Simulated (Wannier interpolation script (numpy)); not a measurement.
# Spin Hall conductivity of InSb

InSb (space group I4̄m2, No. 119), a = 5.889 Å and c = 3.273 Å. The sum runs over 95 × 95 × 95 k-points of a Wannier model, built from an LDA run with spin–orbit coupling in the unnamed code on 5 × 5 × 5 points, with Fermi occupations at 300 K. The component σ^z_xy gives the flow along x of spin along z when the field points along y; the unit is (ħ/e) S/cm, and numbers given in ħ/2e are twice as large. Here x lies along a and z along c.

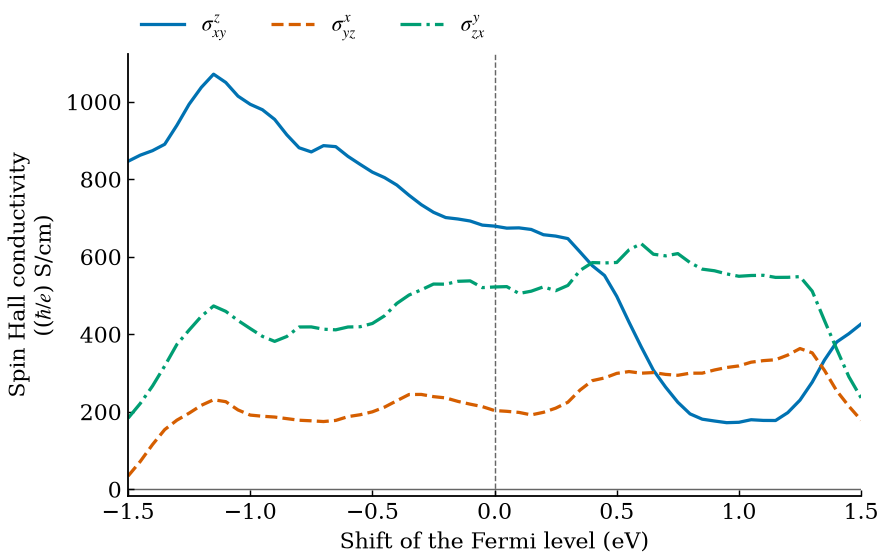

The component σ^z_xy of the neutral crystal, at zero shift, is 680 (ħ/e) S/cm. Within 0.1 eV to either side it stays between 674 and 693 (ħ/e) S/cm. σ^z_xy keeps its sign over the range shown. σ^z_xy lies farthest from zero at −1.15 eV, with 1070 (ħ/e) S/cm. Other potentials or Wannier functions can move such values by a tenth or more. Small kinks in the curve can come from the finite mesh. The other components shown are σ^x_yz = 204 and σ^y_zx = 522 (ħ/e) S/cm at the Fermi level, so the response depends on how spin and current lie to the crystal axes. Shifting the Fermi level leaves the bands as they are, which real doping does only roughly. Impurity scattering (skew scattering, side jump) isn't included. InSb normally takes another structure (F4̄3m).

Values given without a source come from calculations.

Run time: 18 s on 4 threads of Intel Xeon Platinum 8559C (Emerald Rapids), shared host (Wannier interpolation script, sums over meshes up to 95×95×95, LDA, spin-orbit, InSb, 2 atoms, k-mesh 5×5×5, cutoff 420 eV). The earlier runs whose files it reads are not counted.
